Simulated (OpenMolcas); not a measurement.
# Pt²⁺ among point charges: CASSCF and CASPT2 levels and susceptibility

Aim: the splitting of the states of Pt²⁺ in the field of 4 point charges, its lowest levels with spin-orbit coupling and its magnetic susceptibility.

The numbers are computed with OpenMolcas 26.06 (state-averaged CASSCF and CASPT2, spin-orbit coupling by RASSI with atomic mean-field integrals), except any that are marked as measured or tabulated.

### Step 1. Starting point

```
Species                           : Pt²⁺ (platinum, Z = 78, 76 electrons)
Basis                             : ANO-RCC-VDZP [7s6p4d2f], 59 functions
Scalar Hamiltonian                : DKH2, point nucleus
Inactive shells                   : 1s 2s 2p 3s 3p 3d 4s 4p 4d 4f 5s 5p
Active space                      : 8 electrons in 5 orbitals (5d)
Some configurations of this space : 5d⁸
Orbitals                          : optimised for each spin and parity, averaged over all roots
```

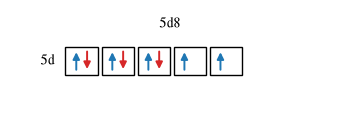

Outer shells as boxes.

The ion sits among 4 point charges of -2 e arranged as a tetrahedron (Td), 1.71 Å from the ion.

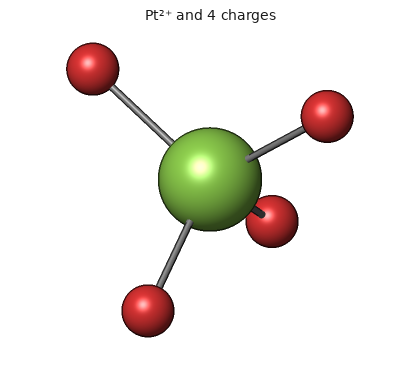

The ion and the point charges (red).

The work runs as a chain of OpenMolcas steps in one folder; each step below is one input file. Labels, J, g values, rates, χT and fits are worked out afterwards by a script from the matrices that RASSI stores.

### Step 2. Basis and integrals

The input, a.inp:

```
&GATEWAY
Coord
1

Pt 0.0 0.0 0.0
Basis=ANO-RCC-VDZP
Group=NoSym
NoMove
AngMom=0.0 0.0 0.0
AMFI
XField
4 Angstrom 0
0.987269 0.987269 0.987269 -2.000000
0.987269 -0.987269 -0.987269 -2.000000
-0.987269 0.987269 -0.987269 -2.000000
-0.987269 -0.987269 0.987269 -2.000000
&SEWARD
```

Started as:

```console
$ OMP_NUM_THREADS=1 MOLCAS_MEM=1689 MOLCAS_PROJECT=a pymolcas a.inp > a.log
```

Log:

```text
Basis set label: PT.ANO-RCC...7S6P4D2F.

      Electronic valence basis set:
      ------------------
      Associated Effective Charge  78.000000 au
      Associated Actual Charge     78.000000 au
      Nuclear Model: Point charge

      Shell  nPrim  nBasis  Cartesian Spherical Contaminant
         s      24       7        X
         p      21       6        X
         d      15       4                 X
         f      11       2                 X
                  Relativistic Douglas-Kroll-Hess integrals:
                    - DKH order of Hamiltonian: 2
                    - DKH order of Properties : 0
                  Atomic mean-field integrals
```

### Step 3. CASSCF: triplets, 10 roots

The input, a.inp:

```
&RASSCF
FileOrb=start.orb
Symmetry=1
Spin=3
nActEl=8 0 0
Inactive=34
Ras2=5
CIRoot=10 10 1
SDav=10
CIMx=300
Iter=120 100
PrWF=0.3
OrbListing=Nothing
MaxOrb=0
>>> COPY $Project.JobIph JOB001
```

Started as:

```console
$ OMP_NUM_THREADS=1 MOLCAS_MEM=1689 MOLCAS_PROJECT=a pymolcas a.inp > a.log
```

start.orb holds the contracted functions of the basis, ordered by shell, or the orbitals of the step before.

Log:

```text
Wave function specifications:
      -----------------------------

      Number of closed shell electrons          68
      Number of electrons in active shells       8
      Max number of holes in RAS1 space          0
      Max nr of electrons in RAS3 space          0
      Number of inactive orbitals               34
      Number of active orbitals                  5
      Number of secondary orbitals              20
      Spin quantum number                      1.0
      State symmetry                             1
Orbital specifications:
      -----------------------

      Symmetry species                           1
                                                 a
      Frozen orbitals                            0
      Inactive orbitals                         34
      Active orbitals                            5
      RAS1 orbitals                              0
      RAS2 orbitals                              5
      RAS3 orbitals                              0
      Secondary orbitals                        20
      Deleted orbitals                           0
      Number of basis functions                 59
      Number of CSFs                            10
      Number of root(s) required                10
      Iter CI   SX   CI       RASSCF       Energy    max ROT     max BLB   max BLB  Level Ln srch  Step   QN
          iter iter root      energy       change     param      element    value   shift minimum  type update
 Nr of preliminary CI iterations:   1
      Total energies have been shifted. Add               -18000.00 au
        1   1    8    0  -399.98530851    0.00E+00  -9.68E-02   38  51 1  1.99E-01*  0.29   0.00    SX    NO
        2   1    8    0  -400.12480192   -1.39E-01*  7.41E-02   38  43 1  1.07E-01*  0.33   0.00    SX    NO
        3   1    8    0  -400.16640034   -4.16E-02*  3.85E-02   38  43 1  6.09E-02*  0.28   0.00    SX    NO
        4   1    7    0  -400.18012766   -1.37E-02*  2.56E-02   35  44 1  3.63E-02*  0.29   0.00    SX    NO
        5   1    7    0  -400.18441327   -4.29E-03*  2.62E-02   38  43 1  1.81E-02*  0.27   1.50    QN   YES
        6   1    6    0  -400.18632364   -1.91E-03* -1.77E-03   37  50 1  3.91E-03*  0.27   1.06    QN   YES
        7   1    6    0  -400.18634690   -2.33E-05*  6.44E-04   37  50 1  1.05E-03*  0.27   1.30    QN   YES
        8   1    5    0  -400.18634942   -2.52E-06*  7.70E-05   35  48 1 -1.32E-04*  0.27   1.10    QN   YES
        9   1    5    0  -400.18634948   -5.78E-08*  1.25E-05   35  56 1 -2.58E-05   0.27   1.12    QN   YES
       10   1    4    0  -400.18634948   -1.65E-09  -1.73E-06   35  56 1 -5.32E-06   0.27   1.10    QN   YES
      Convergence after 10 iterations
       11   1    4    0  -400.18634948   -2.18E-11  -1.73E-06   35  56 1 -5.51E-07   0.27   1.10    QN   YES
      Natural orbitals and occupation numbers for root  1
      sym 1:   1.027160   1.027160   2.000000   1.972840   1.972840
      Natural orbitals and occupation numbers for root  2
      sym 1:   1.024907   1.975093   2.000000   1.024907   1.975093
      Natural orbitals and occupation numbers for root  3
      sym 1:   1.907190   1.092810   2.000000   1.092810   1.907190
::    RASSCF root number  1 Total energy: -18400.21558580
::    RASSCF root number  2 Total energy: -18400.21558580
::    RASSCF root number  3 Total energy: -18400.21558580
::    RASSCF root number  4 Total energy: -18400.19692246
::    RASSCF root number  5 Total energy: -18400.19692246
::    RASSCF root number  6 Total energy: -18400.19692246
::    RASSCF root number  7 Total energy: -18400.17784240
::    RASSCF root number  8 Total energy: -18400.14937587
::    RASSCF root number  9 Total energy: -18400.14937587
::    RASSCF root number 10 Total energy: -18400.14937587
```

### Step 4. Reference wave functions, singlets, 15 roots

The input, a.inp:

```
&RASSCF
FileOrb=start.orb
Symmetry=1
Spin=1
nActEl=8 0 0
Inactive=34
Ras2=5
CIRoot=15 15 1
SDav=15
CIMx=300
Iter=120 100
PrWF=0.3
OrbListing=Nothing
MaxOrb=0
>>> COPY $Project.JobIph JOB002
```

Log:

```text
Wave function specifications:
      -----------------------------

      Number of closed shell electrons          68
      Number of electrons in active shells       8
      Max number of holes in RAS1 space          0
      Max nr of electrons in RAS3 space          0
      Number of inactive orbitals               34
      Number of active orbitals                  5
      Number of secondary orbitals              20
      Spin quantum number                      0.0
      State symmetry                             1
Orbital specifications:
      -----------------------

      Symmetry species                           1
                                                 a
      Frozen orbitals                            0
      Inactive orbitals                         34
      Active orbitals                            5
      RAS1 orbitals                              0
      RAS2 orbitals                              5
      RAS3 orbitals                              0
      Secondary orbitals                        20
      Deleted orbitals                           0
      Number of basis functions                 59
      Number of CSFs                            15
      Number of root(s) required                15
      Iter CI   SX   CI       RASSCF       Energy    max ROT     max BLB   max BLB  Level Ln srch  Step   QN
          iter iter root      energy       change     param      element    value   shift minimum  type update
 Nr of preliminary CI iterations:   1
      Total energies have been shifted. Add               -18000.00 au
        1   1    7    0  -400.13061829    0.00E+00  -2.43E-03   37  50 1 -6.04E-03*  0.27   0.00    SX    NO
        2   1    7    0  -400.13069602   -7.77E-05*  6.65E-04   32  47 1 -3.09E-03*  0.27   0.00    SX    NO
        3   1    7    0  -400.13070382   -7.80E-06*  4.38E-04   30  54 1 -1.15E-03*  0.27   0.00    SX    NO
        4   1    6    0  -400.13070585   -2.03E-06*  2.38E-04   32  47 1 -7.94E-04*  0.27   0.00    SX    NO
        5   1    6    0  -400.13070647   -6.28E-07*  8.00E-05   32  47 1  4.06E-04*  0.27   0.65    QN   YES
        6   1    5    0  -400.13070677   -2.93E-07* -3.12E-05   36  42 1  4.25E-05   0.27   1.03    QN   YES
        7   1    5    0  -400.13070677   -6.93E-09  -3.01E-05   36  42 1  2.05E-05   0.27   1.89    QN   YES
      Convergence after  7 iterations
        8   1    5    0  -400.13070678   -2.36E-09  -3.01E-05   37  50 1  3.36E-06   0.27   1.89    QN   YES
      Natural orbitals and occupation numbers for root  1
      sym 1:   0.746600   1.728191   1.941527   1.941527   1.642157
      Natural orbitals and occupation numbers for root  2
      sym 1:   1.998032   1.016441   1.941527   1.102475   1.941527
      Natural orbitals and occupation numbers for root  3
      sym 1:   1.781600   1.783057   2.000000   1.218715   1.216628
::    RASSCF root number  1 Total energy: -18400.16926916
::    RASSCF root number  2 Total energy: -18400.16926916
::    RASSCF root number  3 Total energy: -18400.15861282
::    RASSCF root number  4 Total energy: -18400.15861282
::    RASSCF root number  5 Total energy: -18400.15861282
::    RASSCF root number  6 Total energy: -18400.13220692
::    RASSCF root number  7 Total energy: -18400.13220692
::    RASSCF root number  8 Total energy: -18400.13220692
::    RASSCF root number  9 Total energy: -18400.12738497
::    RASSCF root number 10 Total energy: -18400.12738497
::    RASSCF root number 11 Total energy: -18400.12738497
::    RASSCF root number 12 Total energy: -18400.12353590
::    RASSCF root number 13 Total energy: -18400.11445808
::    RASSCF root number 14 Total energy: -18400.11445808
::    RASSCF root number 15 Total energy: -18400.01499712
```

### Step 5. RASSI: spin-orbit coupling between the states

The input, a.inp:

```
&RASSI
NrOfJobIphs=2 10 15
1 2 3 4 5 6 7 8 9 10
1 2 3 4 5 6 7 8 9 10 11 12 13 14 15
IphNames
JOB001
JOB002
EJob
SpinOrbit
DIPRint=1.0
SOCoupling=1000.0
Subsets=2
Property=9
'ANGMOM' 1 'ANGMOM' 2 'ANGMOM' 3 'MLTPL  1' 1 'MLTPL  1' 2 'MLTPL  1' 3
'AMFI' 1 'AMFI' 2 'AMFI' 3
SOProperty=3
'ANGMOM' 1 'ANGMOM' 2 'ANGMOM' 3
```

Log:

```text
SPIN-FREE ENERGIES:
  (Shifted by EMIN (a.u.) =     -18400.2155858043)

 SF State       Relative EMIN(au)   Rel lowest level(eV)    D:o, cm**(-1)      L_eff

     1             0.0000000000        0.0000000000              0.0000         2.8
     2             0.0000000000        0.0000000000              0.0000         2.8
     3             0.0000000000        0.0000000000              0.0000         2.8
     4             0.0186633471        0.5078555458           4096.1312         2.8
     5             0.0186633471        0.5078555458           4096.1312         2.8
     6             0.0186633471        0.5078555458           4096.1312         2.8
     7             0.0377434086        1.0270504698           8283.7207         2.9
    11             0.0463166398        1.2603399758          10165.3275         2.5
    12             0.0463166398        1.2603399758          10165.3275         2.5
    13             0.0569729823        1.5503138257          12504.1243         2.1
    14             0.0569729823        1.5503138257          12504.1243         2.1
    15             0.0569729823        1.5503138257          12504.1243         2.1
    10             0.0662099336        1.8016640753          14531.4008         1.0
     8             0.0662099336        1.8016640753          14531.4008         1.0
     9             0.0662099336        1.8016640753          14531.4008         1.0
    16             0.0833788816        2.2688549530          18299.5493         3.5
    17             0.0833788816        2.2688549530          18299.5493         3.5
    18             0.0833788816        2.2688549530          18299.5493         3.5
    19             0.0882008366        2.4000670325          19357.8461         3.8
    20             0.0882008366        2.4000670325          19357.8461         3.8
    21             0.0882008366        2.4000670325          19357.8461         3.8
    22             0.0920499029        2.5048054615          20202.6185         3.7
    23             0.1011277270        2.7518256389          22194.9706         3.3
    24             0.1011277270        2.7518256389          22194.9706         3.3
    25             0.2005886887        5.4582962859          44024.1285         0.5
     Dipole printing threshold changed to   1.00000000E+00

++ Dipole transition strengths (spin-free states):
   -----------------------------------------------
     for osc. strength at least  1.00000000E+00

  ( Max oscillator strength is only    2.7794084991607021E-004 )
--
Eigenvalues of complex Hamiltonian:
   -----------------------------------
  (Shifted by EMIN (a.u.) =     -18400.2155858043)

 SO State       Relative EMIN(au)   Rel lowest level(eV)    D:o, cm**(-1)     J-value

     1            -0.0289618324        0.0000000000              0.0000         3.0
     2            -0.0252529255        0.1009245003            814.0110         3.3
     3            -0.0252529255        0.1009245004            814.0110         3.5
     4            -0.0252529254        0.1009245010            814.0110         1.9
     5            -0.0216750088        0.1982845722           1599.2729         2.7
     6            -0.0216750089        0.1982845713           1599.2729         3.3
     7            -0.0132177757        0.4284176089           3455.4210         2.8
     8            -0.0132177757        0.4284176089           3455.4210         2.8
     9            -0.0132177757        0.4284176095           3455.4211         3.2
    10             0.0084708628        1.0185955291           8215.5270         1.8
    11             0.0084708628        1.0185955297           8215.5270         1.8
    12             0.0084708628        1.0185955292           8215.5270         1.9
    13             0.0155226242        1.2104837308           9763.2097         1.2
    14             0.0155226242        1.2104837310           9763.2097         1.8
    15             0.0236012280        1.4303137400          11536.2583         2.1
    16             0.0236012280        1.4303137400          11536.2583         2.5
    17             0.0236012280        1.4303137401          11536.2583         2.1
    18             0.0270443262        1.5240052158          12291.9310         2.3
    19             0.0321680813        1.6634296939          13416.4653         2.0
    20             0.0321680813        1.6634296944          13416.4653         2.1
    21             0.0321680813        1.6634296942          13416.4653         2.1
    22             0.0444554763        1.9977867456          16113.2368         1.9
    23             0.0444554763        1.9977867458          16113.2368         1.1
    24             0.0611695256        2.4525991966          19781.5466         1.7
    25             0.0611695256        2.4525991964          19781.5466         1.2
    26             0.0611695256        2.4525991965          19781.5466         1.6
    27             0.0665772189        2.5997500282          20968.3981         0.4
    28             0.0751785640        2.8338045526          22856.1751         0.6
    29             0.0751785640        2.8338045526          22856.1751         1.0
    30             0.0751785640        2.8338045526          22856.1751         0.6
    31             0.0779445686        2.9090713723          23463.2430         2.6
    32             0.0779445686        2.9090713702          23463.2430         2.3
    33             0.0829249877        3.0445954784          24556.3186         2.6
    34             0.0829249877        3.0445954779          24556.3186         2.6
    35             0.0829249878        3.0445954818          24556.3186         2.9
    36             0.0911662715        3.2688522364          26365.0713         3.6
    37             0.0911662715        3.2688522366          26365.0713         3.4
    38             0.0911662715        3.2688522359          26365.0713         1.8
    39             0.0961143226        3.4034955652          27451.0430         2.9
    40             0.0998338505        3.5047090745          28267.3850         1.6
    41             0.0998338506        3.5047090779          28267.3851         1.9
Weights of the five most important spin-orbit-free states for each spin-orbit state.

 SO State  Total energy (au)           Spin-free states, spin, and weights
 -------------------------------------------------------------------------------------------------------
    1        -0.028962       2 1.0  0.3252    1 1.0  0.3252    3 1.0  0.3252   22 0.0  0.0192    9 1.0  0.0016
    2        -0.025253       2 1.0  0.3568    3 1.0  0.3542    4 1.0  0.1246    1 1.0  0.0608    6 1.0  0.0484
    3        -0.025253       1 1.0  0.3717    3 1.0  0.3546    5 1.0  0.0846    6 1.0  0.0810    2 1.0  0.0456
    4        -0.025253       2 1.0  0.3695    1 1.0  0.3394    5 1.0  0.0884    6 1.0  0.0719    3 1.0  0.0630
    5        -0.021675       3 1.0  0.3329    5 1.0  0.1904    4 1.0  0.1536    6 1.0  0.1068    1 1.0  0.0874
    6        -0.021675       2 1.0  0.2514    1 1.0  0.2504    6 1.0  0.1938    4 1.0  0.1469    5 1.0  0.1101
    7        -0.013218       7 1.0  0.1835    6 1.0  0.1729    4 1.0  0.1672    3 1.0  0.1559    5 1.0  0.1168
    8        -0.013218       6 1.0  0.1877    7 1.0  0.1835    3 1.0  0.1561    5 1.0  0.1391    4 1.0  0.1302
    9        -0.013218       5 1.0  0.2010    7 1.0  0.1835    4 1.0  0.1595    1 1.0  0.1579    2 1.0  0.1541
   10         0.008471       1 1.0  0.1743   14 0.0  0.1638    2 1.0  0.1221   15 0.0  0.1151    3 1.0  0.1071
   11         0.008471       1 1.0  0.1947   15 0.0  0.1605    2 1.0  0.1165   14 0.0  0.1102    3 1.0  0.0922
   12         0.008471      13 0.0  0.2704    3 1.0  0.2042    2 1.0  0.1648    4 1.0  0.0862    6 1.0  0.0547
```

Time for these steps: 5.3 s (1 thread of Arm Neoverse V2, shared host).

Spin-free states, with their symmetry labels:

| state | degeneracy | E (cm-1) | free-ion L (%) |
| --- | --- | --- | --- |
| 3T1 | 3 | 0 | F (99) |
| 3T2 | 3 | 4096 | F (100) |
| 3A2 | 1 | 8284 | F (100) |
| 1E | 2 | 10165 | D (71) |
| 1T2 | 3 | 12504 | D (90) |
| 3T1 | 3 | 14531 | P (99) |
| 1T2 | 3 | 18300 | G (90) |
| 1T1 | 3 | 19358 | G (100) |
| 1A1 | 1 | 20203 | G (96) |
| 1E | 2 | 22195 | G (71) |
| 1A1 | 1 | 44024 | S (96) |

With spin-orbit coupling:

```
E (cm-1)  Degeneracy  Label  2S+1
     0.0           1     A1     3
   814.0           3     T1     3
    1599           2      E     3
    3455           3     T2     3
    8216           3     T2     3
    9763           2      E     1
   11536           3     T1     3
   12292           1     A2     3
   13416           3     T2     3
   16113           2      E     3
   19782           3     T2     3
   20968           1     A1     3
   22856           3     T1     3
   23463           2      E     1
   24556           3     T2     1
   26365           3     T1     1
   27451           1     A1     1
   28267           3     T2     1
   31831           2      E     1
   53925           1     A1     1
```

Powder χT (cm³ K/mol): 0.01 at 2 K, 0.03 at 5 K, 0.06 at 10 K, 0.12 at 20 K, 0.31 at 50 K, 0.61 at 100 K, 0.92 at 150 K, 1.22 at 200 K, 1.51 at 250 K, 1.76 at 300 K.

A ligand-field fit to the states below 45000 cm-1 gives 10Dq = -4661 cm-1, B = 756 cm-1 and C = 3351 cm-1 (C/B = 4.43), with a deviation of 488 cm-1.

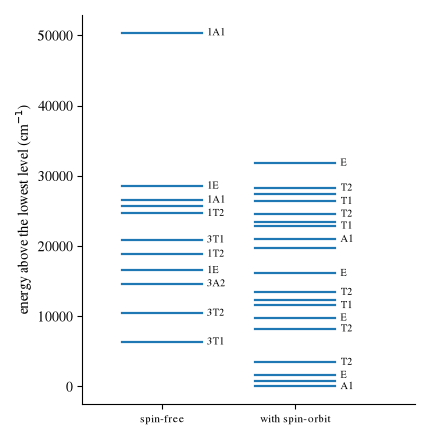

The states in the field without (left) and with (right) spin-orbit coupling.

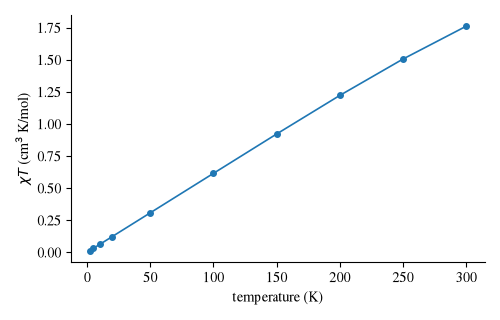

χT against temperature.

Orbitals of the lowest block (energies include the constant potential of the surroundings):

| shell | space | energy (hartree) | mean occupation | ⟨r²⟩ (bohr²) |
| --- | --- | --- | --- | --- |
| 1s | inactive | -2888.7309 | 2.000 | 0.000375 |
| 2s | inactive | -512.1334 | 2.000 | 0.00612 |
| 2p | inactive | -445.8995 | 6.000 | 0.00512 |
| 3s | inactive | -121.6276 | 2.000 | 0.0398 |
| 3p | inactive | -101.8793 | 6.000 | 0.0407 |
| 3d | inactive | -79.3730 | 10.000 | 0.0340 |
| 4s | inactive | -26.2665 | 2.000 | 0.195 |
| 4p | inactive | -19.6381 | 6.000 | 0.220 |
| 4d | inactive | -11.2100 | 10.000 | 0.253 |
| 4f | inactive | -1.8500 | 14.000 | 0.317 |
| 5s | inactive | -2.8746 | 2.000 | 1.05 |
| 5p | inactive | -1.0170 | 6.000 | 1.37 |
| 5d | RAS2 |  | 8.000 | 3.42 |

[end of part 1 of 2]
